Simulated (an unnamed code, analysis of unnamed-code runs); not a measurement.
# A hop of H in Ge3N4 (P6_3/m), charge +1

Aim: the barrier of one jump in Ge3N4 (P6_3/m) at charge +1: H turning about N. The model is a cell of 56 host atoms with 1 H put in; H is the atom that moves.

Program: the unnamed code. Level of theory: plane-wave PAW DFT, PBEsol; relaxation of all atoms of a defect supercell at fixed charge in a uniform background; PAW set soft_1. Results are calculated unless marked as measured.

**1. The starting structure**

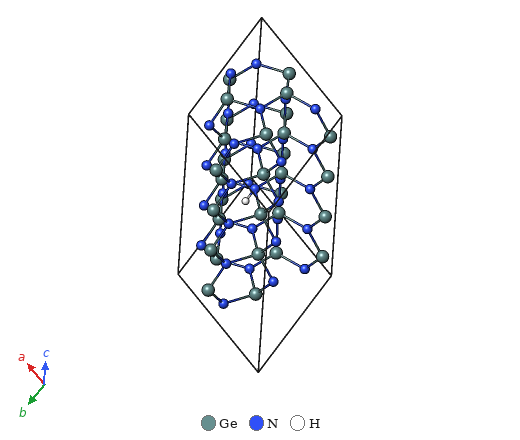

Start, viewed from a free direction; germanium teal, nitrogen blue, hydrogen white. Some periodic images of atoms are drawn too.

The cell holds 57 atoms: 24 Ge, 32 N and 1 H. Its edges and angles: a = 8.057 Å, b = 8.057 Å, c = 12.339 Å, α = 90.0°, β = 90.0°, γ = 120.0°. It derives from Ge3N4 (space group P6_3/m). Nearest the centre at fractional (0.269, 0.666, 0.562): N36 at 0.52 Å, H57 at 0.89 Å, Ge34 at 1.37 Å, Ge31 at 1.98 Å, Ge30 at 2.26 Å, N40 at 2.60 Å, N26 at 2.60 Å, N41 at 2.69 Å. The cell carries charge +1.

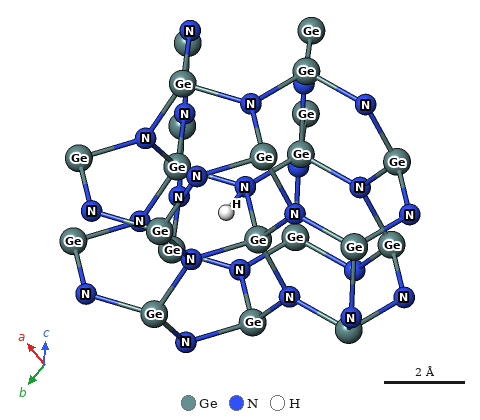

The atoms within 5 Å of the centre.

Structure file:

```xyz
57
Lattice="8.0573 0.0000 0.0000 -4.0286 6.9778 0.0000 0.0000 0.0000 12.3386" Properties=species:S:1:pos:R:3 pbc="T T T"
Ge    5.7366    1.6549    2.3135
Ge    1.4352    5.7955    0.7712
Ge    0.2728    2.8372    0.7712
Ge    3.7558    4.1406    2.3135
Ge    2.5935    1.1823    2.3135
Ge   -1.7080    5.3229    0.7712
N     4.0286    2.3259    2.3135
N     0.0000    4.6519    0.7712
N     1.4706    6.7978    2.3135
N     2.9055    4.6725    0.7712
N     6.6223    2.1253    0.7712
N    -2.5937    4.8525    2.3135
N     2.5580    0.1800    0.7712
N     1.1231    2.3053    2.3135
Ge    5.7366    1.6549    5.3981
Ge    1.4352    5.7955    3.8558
Ge    0.2728    2.8372    3.8558
Ge    3.7558    4.1406    5.3981
Ge    2.5935    1.1823    5.3981
Ge   -1.7080    5.3229    3.8558
N     4.0286    2.3259    5.3981
N     0.0000    4.6519    3.8558
N     1.4706    6.7978    5.3981
N     2.9055    4.6725    3.8558
N     6.6223    2.1253    3.8558
N    -2.5937    4.8525    5.3981
N     2.5580    0.1800    3.8558
N     1.1231    2.3053    5.3981
Ge    5.7366    1.6549    8.4828
Ge    1.4352    5.7955    6.9405
Ge    0.2728    2.8372    6.9405
Ge    3.7558    4.1406    8.4828
Ge    2.5935    1.1823    8.4828
Ge   -1.7080    5.3229    6.9405
N     4.0286    2.3259    8.4828
N     0.0000    4.6519    6.9405
N     1.4706    6.7978    8.4828
N     2.9055    4.6725    6.9405
N     6.6223    2.1253    6.9405
N    -2.5937    4.8525    8.4828
N     2.5580    0.1800    6.9405
N     1.1231    2.3053    8.4828
Ge    5.7366    1.6549   11.5674
Ge    1.4352    5.7955   10.0251
Ge    0.2728    2.8372   10.0251
Ge    3.7558    4.1406   11.5674
Ge    2.5935    1.1823   11.5674
Ge   -1.7080    5.3229   10.0251
N     4.0286    2.3259   11.5674
N     0.0000    4.6519   10.0251
N     1.4706    6.7978   11.5674
N     2.9055    4.6725   10.0251
N     6.6223    2.1253   10.0251
N    -2.5937    4.8525   11.5674
N     2.5580    0.1800   10.0251
N     1.1231    2.3053   11.5674
H    -0.5217    5.5409    6.9405
```

The cell's shortest repeat is 8.1 Å.

**2. Relaxation of the start point, charge +1**

A barrier is counted from a minimum, so both ends are relaxed first. Small random displacements break the symmetry of the ideal sites, so that the defect can distort if it gains by it. The charge of +1 is set by the electron count, and a uniform background keeps the cell neutral.

qp1.start/input.yaml reads:

```yaml
crystal:
  lattice:
    - [8.05725114, -3.0e-08, 0.0]
    - [-4.02862554, 6.97778418, 0.0]
    - [0.0, 0.0, 12.33860571]
  atoms:
    - { symbol: Ge, position: [0.83056246, 0.23716216, 0.1875] }
    - { symbol: Ge, position: [0.5934003, 0.83056246, 0.0625] }
    - { symbol: Ge, position: [0.23716216, 0.4065997, 0.0625] }
    - { symbol: Ge, position: [0.76283784, 0.5934003, 0.1875] }
    - { symbol: Ge, position: [0.4065997, 0.16943754, 0.1875] }
    - { symbol: Ge, position: [0.16943754, 0.76283784, 0.0625] }
    - { symbol: "N", position: [0.66666667, 0.33333333, 0.1875] }
    - { symbol: "N", position: [0.33333333, 0.66666667, 0.0625] }
    - { symbol: "N", position: [0.66961934, 0.97420195, 0.1875] }
    - { symbol: "N", position: [0.69541739, 0.66961934, 0.0625] }
    - { symbol: "N", position: [0.97420195, 0.30458261, 0.0625] }
    - { symbol: "N", position: [0.02579805, 0.69541739, 0.1875] }
    - { symbol: "N", position: [0.33038066, 0.02579805, 0.0625] }
    - { symbol: "N", position: [0.30458261, 0.33038066, 0.1875] }
    - { symbol: Ge, position: [0.83056246, 0.23716216, 0.4375] }
    - { symbol: Ge, position: [0.5934003, 0.83056246, 0.3125] }
    - { symbol: Ge, position: [0.23716216, 0.4065997, 0.3125] }
    - { symbol: Ge, position: [0.76283784, 0.5934003, 0.4375] }
    - { symbol: Ge, position: [0.4065997, 0.16943754, 0.4375] }
    - { symbol: Ge, position: [0.16943754, 0.76283784, 0.3125] }
    - { symbol: "N", position: [0.66666667, 0.33333333, 0.4375] }
    - { symbol: "N", position: [0.33333333, 0.66666667, 0.3125] }
    - { symbol: "N", position: [0.66961934, 0.97420195, 0.4375] }
    - { symbol: "N", position: [0.69541739, 0.66961934, 0.3125] }
    - { symbol: "N", position: [0.97420195, 0.30458261, 0.3125] }
    - { symbol: "N", position: [0.02579805, 0.69541739, 0.4375] }
    - { symbol: "N", position: [0.33038066, 0.02579805, 0.3125] }
    - { symbol: "N", position: [0.30458261, 0.33038066, 0.4375] }
    - { symbol: Ge, position: [0.83056246, 0.23716216, 0.6875] }
    - { symbol: Ge, position: [0.5934003, 0.83056246, 0.5625] }
    - { symbol: Ge, position: [0.23716216, 0.4065997, 0.5625] }
    - { symbol: Ge, position: [0.76283784, 0.5934003, 0.6875] }
    - { symbol: Ge, position: [0.4065997, 0.16943754, 0.6875] }
    - { symbol: Ge, position: [0.16943754, 0.76283784, 0.5625] }
    - { symbol: "N", position: [0.66666667, 0.33333333, 0.6875] }
    - { symbol: "N", position: [0.33333333, 0.66666667, 0.5625] }
    - { symbol: "N", position: [0.66961934, 0.97420195, 0.6875] }
    - { symbol: "N", position: [0.69541739, 0.66961934, 0.5625] }
    - { symbol: "N", position: [0.97420195, 0.30458261, 0.5625] }
    - { symbol: "N", position: [0.02579805, 0.69541739, 0.6875] }
    - { symbol: "N", position: [0.33038066, 0.02579805, 0.5625] }
    - { symbol: "N", position: [0.30458261, 0.33038066, 0.6875] }
    - { symbol: Ge, position: [0.83056246, 0.23716216, 0.9375] }
    - { symbol: Ge, position: [0.5934003, 0.83056246, 0.8125] }
    - { symbol: Ge, position: [0.23716216, 0.4065997, 0.8125] }
    - { symbol: Ge, position: [0.76283784, 0.5934003, 0.9375] }
    - { symbol: Ge, position: [0.4065997, 0.16943754, 0.9375] }
    - { symbol: Ge, position: [0.16943754, 0.76283784, 0.8125] }
    - { symbol: "N", position: [0.66666667, 0.33333333, 0.9375] }
    - { symbol: "N", position: [0.33333333, 0.66666667, 0.8125] }
    - { symbol: "N", position: [0.66961934, 0.97420195, 0.9375] }
    - { symbol: "N", position: [0.69541739, 0.66961934, 0.8125] }
    - { symbol: "N", position: [0.97420195, 0.30458261, 0.8125] }
    - { symbol: "N", position: [0.02579805, 0.69541739, 0.9375] }
    - { symbol: "N", position: [0.33038066, 0.02579805, 0.8125] }
    - { symbol: "N", position: [0.30458261, 0.33038066, 0.9375] }
    - { symbol: H, position: [0.332286, 0.794075, 0.5625] }
total_charge: 1
basis:
  ecutwfc: 420
  xc_grid: 2
hamiltonian:
  xc: pbesol
  pseudopotentials: { kind: paw, paw: { folder: soft_1 }, xc_functional: pbe }
kpoints:
  mp_grid: { grid: [1, 1, 1], shift: [0.25, 0.25, 0.25] }
scf:
  occupations: { method: fixed }
  max_iter: 120
output:
  forces: true
relax:
  f_tol: 0.02
  max_steps: 70
  random_displacement: { amplitude: 0.03, seed: 2387 }
```

On the command line:

```console
> dft run input.yaml --threads 4 --pin off --max-ram 8478MiB --backend cpu --events-out ev --progress --plain --runs-dir out
```

Numbers of over 12 decimals in the logs are rounded to 6 here.

The program printed:

```text
[... repeated set-up lines and file paths are left out, and long positions are rounded to six places ...]
The last accepted step is kept in <dir> (removed where the run ends without a failure and the disk answers)
Engine: dft, aarch64-unknown-linux-gnu
Pseudopotentials: kind: paw
Pseudopotential: Ge, paw, valence charge 14, recommended cutoff 420 eV (normal), soft_1/Ge.paw
Pseudopotential: N, paw, valence charge 5, recommended cutoff 420 eV (normal), soft_1/N.paw
Pseudopotential: H, paw, valence charge 1, recommended cutoff 420 eV (normal), soft_1/H.paw
Functional definition: PBEsol
  exchange = pbesol_x
  correlation = pbesol_c
Crystal: 57 atoms, lattice volume = 693.698 Å³
Basis set: ecut = 420 eV, 13655 PW (Γ), exchange–correlation on 108×108×180 points (8 copies of the dense FFT grid, shifted against one another)
Bands: 305, of which v1, the nominal top of the filled ones, is band 248 counted from 1 (247 counted from 0)
Symmetry: 1 space group operations
k-points: 1
Non-local potential: Ge, projectors of the file, l = 0: 2, l = 1: 2, l = 2: 3, l = 3: 1
Non-local potential: N, projectors of the file, l = 0: 2, l = 1: 2, l = 2: 1
Non-local potential: H, projectors of the file, l = 0: 2, l = 1: 1
PAW form: soft (Blöchl's): semilocal exchange-correlation on the pseudo side does not see the compensation charge
PAW frozen core: Ge, regenerated for the run's functional, and the local potential with it (the file was generated under x = pbe(κ = 0.804, μ = 0.219515), c = pbe(β = 0.066725))
PAW frozen core: N, regenerated for the run's functional, and the local potential with it (the file was generated under x = pbe(κ = 0.804, μ = 0.219515), c = pbe(β = 0.066725))
PAW one-centre angular grid: Ge, 590 points (default); XC on 64 Gauss nodes
PAW one-centre angular grid: N, 110 points (default); XC on 64 Gauss nodes
PAW one-centre angular grid: H, 110 points (default); XC on 64 Gauss nodes
Initial density: superposition of atomic densities (chi_scale 0.1, normalization cell, long waves kept (reshape's long-wave potential 0.05 eV rms))
Initial wavefunctions: pseudopotential atomic-orbital guess
Functional: x = pbesol(κ = 0.804, μ = 0.123457), c = pbesol(β = 0.046)
SCF iter   1: F=—  HF=-114249.588103 eV  |F-HF|=—  |Δ(HF+E_count)|=         —  Δρ=1.19e-1  dr2=9.07e1  ethr=3.10e-3  ⟨swp⟩=5.0  Hψ=925  notcnv=0  defer=54
preconditioner: auto → Resta (q_TF=auto, 2.580 Å⁻¹)  ε∞=3.1  [insulator: Δε(μ)=3.911 eV  Ē_g=21.802 eV  n_scr=196 (ndim 8)  ℏωp=31.4 eV  f_vac=0.052  ε∞_Penn≈3.1]
SCF iter   2: F=—  HF=-114224.620760 eV  |F-HF|=—  |Δ(HF+E_count)|=    2.50e1  Δρ=4.47e-2  dr2=6.93e0  ethr=3.10e-3  ⟨swp⟩=3.0  Hψ=465  notcnv=0  defer=55
SCF iter   3: F=—  HF=-114223.304784 eV  |F-HF|=—  |Δ(HF+E_count)|=    1.32e0  Δρ=1.97e-2  dr2=1.68e0  ethr=1.40e-3  ⟨swp⟩=2.0  Hψ=333  notcnv=0  defer=55
SCF iter   4: F=—  HF=-114223.017083 eV  |F-HF|=—  |Δ(HF+E_count)|=   2.88e-1  Δρ=3.15e-3  dr2=8.17e-2  ethr=3.39e-4  ⟨swp⟩=2.0  Hψ=382  notcnv=0  defer=55
SCF iter   5: F=—  HF=-114222.987087 eV  |F-HF|=—  |Δ(HF+E_count)|=   3.00e-2  Δρ=1.61e-3  dr2=1.63e-2  ethr=1.65e-5  ⟨swp⟩=3.0  Hψ=504  notcnv=0  defer=55
SCF iter   6: F=—  HF=-114223.003738 eV  |F-HF|=—  |Δ(HF+E_count)|=   1.67e-2  Δρ=6.45e-4  dr2=3.37e-3  ethr=3.28e-6  ⟨swp⟩=3.0  Hψ=498  notcnv=0  defer=55
SCF iter   7: F=—  HF=-114223.004444 eV  |F-HF|=—  |Δ(HF+E_count)|=   7.06e-4  Δρ=2.13e-4  dr2=4.64e-4  ethr=6.79e-7  ⟨swp⟩=2.0  Hψ=555  notcnv=0  defer=55
SCF iter   8: F=—  HF=-114223.005108 eV  |F-HF|=—  |Δ(HF+E_count)|=   6.64e-4  Δρ=7.58e-5  dr2=7.85e-5  ethr=9.35e-8  ⟨swp⟩=3.0  Hψ=617  notcnv=0  defer=55
SCF iter   9: F=—  HF=-114223.005304 eV  |F-HF|=—  |Δ(HF+E_count)|=   1.96e-4  Δρ=5.52e-5  dr2=2.47e-5  ethr=1.58e-8  ⟨swp⟩=3.0  Hψ=510  notcnv=0  defer=55
SCF iter  10: F=-114223.005314 eV  HF=-114223.005312 eV  |F-HF|=1.67e-6  |Δ(HF+E_count)|=   8.33e-6  Δρ=1.41e-5  dr2=1.50e-6  ethr=2.02e-9  ⟨swp⟩=4.0  Hψ=1053  notcnv=0
SCF 1 converged in 10 iterations: F = -114223.005314 eV  dr2 = 1.50e-6
  greatest PAW one-centre occupation: 0.999 electrons in one spin orbital (limit 2), on the Ge atom at site 33 (counted from 0), in its partial waves of l = 2
relax step   1: F+E_penalty+E_count = -114223.00531397 eV  Δ(F+E_penalty+E_count) = +0.000e0 eV  max|allowed force component| = 1.888e1 eV/Å  Δτ_max = 0.0000 Å  (10 SCF iters, dr2 threshold 1.00e-5 eV, accepted)
[... the SCF cycles and remarks between the steps are left out from here to the last step ...]
relax step   2: F+E_penalty+E_count = -114226.02098700 eV  Δ(F+E_penalty+E_count) = -3.016e0 eV  max|allowed force component| = 8.525e0 eV/Å  Δτ_max = 0.1159 Å  (6 SCF iters, dr2 threshold 1.00e-4 eV, accepted)
relax step   3: F+E_penalty+E_count = -114227.35889600 eV  Δ(F+E_penalty+E_count) = -1.338e0 eV  max|allowed force component| = 2.207e0 eV/Å  Δτ_max = 0.1630 Å  (6 SCF iters, dr2 threshold 1.00e-4 eV, accepted)
relax step   4: F+E_penalty+E_count = -114227.72117302 eV  Δ(F+E_penalty+E_count) = -3.623e-1 eV  max|allowed force component| = 1.280e0 eV/Å  Δτ_max = 0.2000 Å  (5 SCF iters, dr2 threshold 1.00e-4 eV, accepted)
relax step   5: F+E_penalty+E_count = -114228.04446970 eV  Δ(F+E_penalty+E_count) = -3.233e-1 eV  max|allowed force component| = 1.615e0 eV/Å  Δτ_max = 0.1965 Å  (5 SCF iters, dr2 threshold 1.00e-4 eV, accepted)
relax step   6: F+E_penalty+E_count = -114228.35949325 eV  Δ(F+E_penalty+E_count) = -3.150e-1 eV  max|allowed force component| = 2.356e0 eV/Å  Δτ_max = 0.1953 Å  (5 SCF iters, dr2 threshold 1.00e-4 eV, accepted)
relax step   7: F+E_penalty+E_count = -114228.74903339 eV  Δ(F+E_penalty+E_count) = -3.895e-1 eV  max|allowed force component| = 2.471e0 eV/Å  Δτ_max = 0.1906 Å  (5 SCF iters, dr2 threshold 1.00e-4 eV, accepted)
relax step   8: F+E_penalty+E_count = -114229.17570157 eV  Δ(F+E_penalty+E_count) = -4.267e-1 eV  max|allowed force component| = 2.134e0 eV/Å  Δτ_max = 0.1904 Å  (5 SCF iters, dr2 threshold 1.00e-4 eV, accepted)
relax step   9: F+E_penalty+E_count = -114229.55494477 eV  Δ(F+E_penalty+E_count) = -3.792e-1 eV  max|allowed force component| = 1.606e0 eV/Å  Δτ_max = 0.1928 Å  (5 SCF iters, dr2 threshold 1.00e-4 eV, accepted)
relax step  10: F+E_penalty+E_count = -114229.86566848 eV  Δ(F+E_penalty+E_count) = -3.107e-1 eV  max|allowed force component| = 1.273e0 eV/Å  Δτ_max = 0.2000 Å  (5 SCF iters, dr2 threshold 1.00e-4 eV, accepted)
relax step  11: F+E_penalty+E_count = -114230.08171720 eV  Δ(F+E_penalty+E_count) = -2.160e-1 eV  max|allowed force component| = 5.982e-1 eV/Å  Δτ_max = 0.1949 Å  (5 SCF iters, dr2 threshold 1.00e-4 eV, accepted)
relax step  12: F+E_penalty+E_count = -114230.16876982 eV  Δ(F+E_penalty+E_count) = -8.705e-2 eV  max|allowed force component| = 1.852e-1 eV/Å  Δτ_max = 0.1878 Å  (5 SCF iters, dr2 threshold 7.91e-5 eV, accepted)
relax step  13: F+E_penalty+E_count = -114230.15772303 eV  Δ(F+E_penalty+E_count) = +1.105e-2 eV  max|allowed force component| = 3.313e-1 eV/Å  Δτ_max = 0.0380 Å  (6 SCF iters, dr2 threshold 3.29e-6 eV, rejected (line search))
relax step  14: F+E_penalty+E_count = -114230.17563624 eV  Δ(F+E_penalty+E_count) = -6.866e-3 eV  max|allowed force component| = 7.444e-2 eV/Å  Δτ_max = 0.0142 Å  (7 SCF iters, accepted)
relax step  15: F+E_penalty+E_count = -114230.17559340 eV  Δ(F+E_penalty+E_count) = +4.283e-5 eV  max|allowed force component| = 1.030e-1 eV/Å  Δτ_max = 0.0049 Å  (4 SCF iters, dr2 threshold 5.31e-7 eV, rejected (line search))
relax step  16: F+E_penalty+E_count = -114230.17578577 eV  Δ(F+E_penalty+E_count) = -1.495e-4 eV  max|allowed force component| = 3.173e-2 eV/Å  Δτ_max = 0.0025 Å  (5 SCF iters, accepted)
SCF iter   1: F=—  HF=-114230.175585 eV  |F-HF|=—  |Δ(HF+E_count)|=         —  Δρ=7.83e-5  dr2=1.99e-5  ethr=6.26e-8  ⟨swp⟩=2.0  Hψ=467  notcnv=0  defer=53
SCF iter   2: F=—  HF=-114230.175817 eV  |F-HF|=—  |Δ(HF+E_count)|=   2.32e-4  Δρ=3.77e-5  dr2=4.44e-6  ethr=4.02e-9  ⟨swp⟩=2.0  Hψ=458  notcnv=0  defer=52
SCF iter   3: F=—  HF=-114230.175816 eV  |F-HF|=—  |Δ(HF+E_count)|=   8.47e-7  Δρ=1.21e-5  dr2=8.04e-7  ethr=8.95e-10  ⟨swp⟩=2.0  Hψ=501  notcnv=0  defer=52
SCF iter   4: F=-114230.175816 eV  HF=-114230.175816 eV  |F-HF|=6.26e-9  |Δ(HF+E_count)|=   1.34e-7  Δρ=2.93e-6  dr2=4.86e-8  ethr=2.02e-11  ⟨swp⟩=3.0  Hψ=1030  notcnv=0
SCF 17 converged in 4 iterations: F = -114230.175816 eV  dr2 = 4.86e-8
relax step  17: F+E_penalty+E_count = -114230.17581596 eV  Δ(F+E_penalty+E_count) = -3.019e-5 eV  max|allowed force component| = 2.039e-3 eV/Å  Δτ_max = 0.0012 Å  (4 SCF iters, accepted)
SCF converged after 4 iterations
Free energy (F): -114230.175816 eV
Harris-Foulkes:  -114230.175816 eV  (|F-HF|=6.26e-9)
Internal energy: -114230.175816 eV  (E = F + TS)
E sigma→0 (E₀):  -114230.175816 eV
Fermi energy:    8.597527 eV
--- Per-component energies (eV) ---
  E_band       = -3301.918435
  E_kinetic    = 6367.525354
  E_local      = -61301.082284  (includes V_loc(G=0)·N_el)
  E_nonlocal   = 6534.676145
  E_hartree    = 28475.725332
  E_xc         = -3561.278918
  E_vxc        = -3931.128229  (∫ρ·V_xc dr)
  E_paw        = -51444.558022  (= ΣΔE_a)
  E_vpaw       = -7923.389215  (= ΣTr[D̂ρ^β])
  E_aug_tail   = 0.027820  (compensation charges beyond the density's cutoff)
  E_ewald      = -39324.140913
  E_core_change = 22.929669  (= ΣΔE_core)
  E_smearing   = -0.000000  (= −TS)
  E_closure    = 0.000000  (closes the sum)
  E_deformation_potential = 16.163449  (in the stress; not in F)
  Σ components = -114230.175816   (vs F -114230.175816, Δ=0.00e0)
--- Forces (eV/Å), atoms counted from 1 ---
  atom   1  Ge     0.00055996    -0.00034764     0.00076895
  atom   2  Ge    -0.00028257    -0.00003961    -0.00012304
  [... 23 atoms left out ...]
  atom  26  N     -0.00040715     0.00040430     0.00023047
  [... 3 atoms left out ...]
  atom  30  Ge     0.00016482    -0.00154949     0.00046717
  atom  31  Ge    -0.00083149     0.00094347    -0.00033521
  [... 2 atoms left out ...]
  atom  34  Ge    -0.00005759    -0.00182019    -0.00031577
  [... 1 atom left out ...]
  atom  36  N     -0.00038808     0.00154731     0.00101864
  [... 2 atoms left out ...]
  atom  39  N      0.00068268     0.00022721     0.00012669
  atom  40  N      0.00024045     0.00019342     0.00015989
  atom  41  N      0.00031742     0.00092372     0.00081678
  [... 8 atoms left out ...]
  atom  50  N      0.00039137     0.00024148    -0.00059508
  [... 6 atoms left out ...]
  atom  57  H     -0.00002629     0.00055447    -0.00037915
  max |Σ_I F_I| component: 1.15e-4 eV/Å
--- Relaxed structure (17 steps of the walk, 15 accepted, 0 SCFs on fresh bases) ---
  F+E_penalty+E_count = -114230.17581596 eV   max|allowed force component| = 2.039e-3 eV/Å
  atoms:
    - { symbol: Ge, position: [0.830390, 0.239717, 0.185392] }
    - { symbol: Ge, position: [0.592600, 0.832285, 0.060890] }
    [... 23 atoms left out ...]
    - { symbol: N, position: [0.023896, 0.693416, 0.434884] }
    [... 3 atoms left out ...]
    - { symbol: Ge, position: [0.604765, 0.839987, 0.559598] }
    - { symbol: Ge, position: [0.231424, 0.394836, 0.559774] }
    [... 2 atoms left out ...]
    - { symbol: Ge, position: [0.160461, 0.768804, 0.559753] }
    [... 1 atom left out ...]
    - { symbol: N, position: [0.332066, 0.667332, 0.576630] }
    [... 2 atoms left out ...]
    - { symbol: N, position: [0.973073, 0.304562, 0.560484] }
    - { symbol: N, position: [0.023410, 0.696306, 0.685890] }
    - { symbol: N, position: [0.330524, 0.028473, 0.560255] }
    [... 8 atoms left out ...]
    - { symbol: N, position: [0.331909, 0.667261, 0.800136] }
    [... 6 atoms left out ...]
    - { symbol: H, position: [0.332265, 0.667424, 0.664927] }
```

Run time: 2 min. Hardware: 4 threads of Arm Neoverse V2, shared host; peak memory 1.3 GiB; 7.7 min of CPU time.

(Continued in part 2 of 2.)

[Logs are printed without paths, hosts, clocks, repeated set-up lines and the standing remarks that a program may print on its own settings, such as how far it seeks lower states.]

[Hosts, paths, dates, database ids (printed as entryN), source tags and the programs' standing remarks are cut or masked in the printed files.]
